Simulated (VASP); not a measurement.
# Ca₃FeRhO₆: density of states by spin

Ca₃FeRhO₆ in the trigonal space group R3̄c, a = 9.106 Å and c = 10.707 Å. Calculated in VASP with the PBEsol+U functional (5 × 5 × 5 k-points). An effective U acts on Fe d (3 eV) and Rh d (3 eV). Moments: Fe 4.1 μB, all in one direction; whether another order lies lower isn't shown here. The curves are smoothed (Gaussian, σ = 0.1 eV). Projections count the spheres around the atoms.

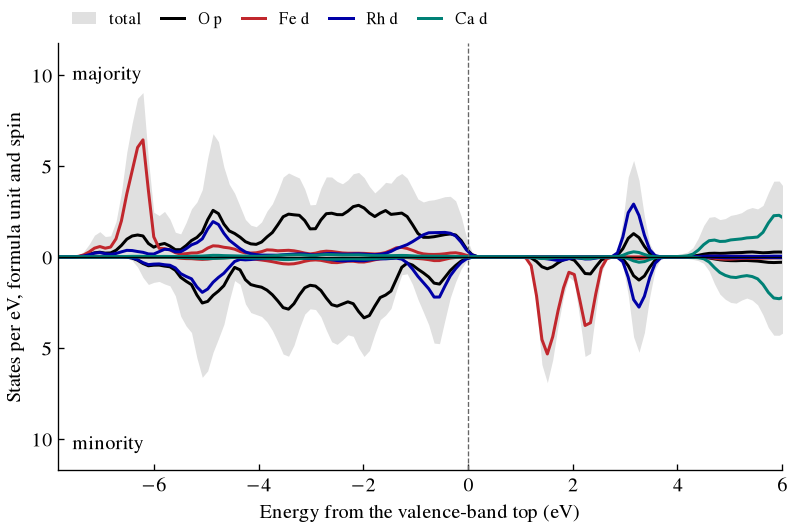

Filled majority states outnumber filled minority ones by 5.00 per formula unit: that is the net spin moment in μB. The gap is 1.3 eV wide, both spins counted. Averaged over filled and empty states, the Fe d states of the two spins are centred at −5.1 and 1.1 eV, an exchange splitting of 6.2 eV, to which U adds.

Cost of the run (VASP, SCF and DOS, PBEsol+U, spin-polarised, Ca3FeRhO6, 22 atoms, k-mesh 5×5×5, cutoff 520 eV): 8.6 min of wall time on 8 MPI ranks of Intel Xeon 6975P-C (Granite Rapids), shared host.
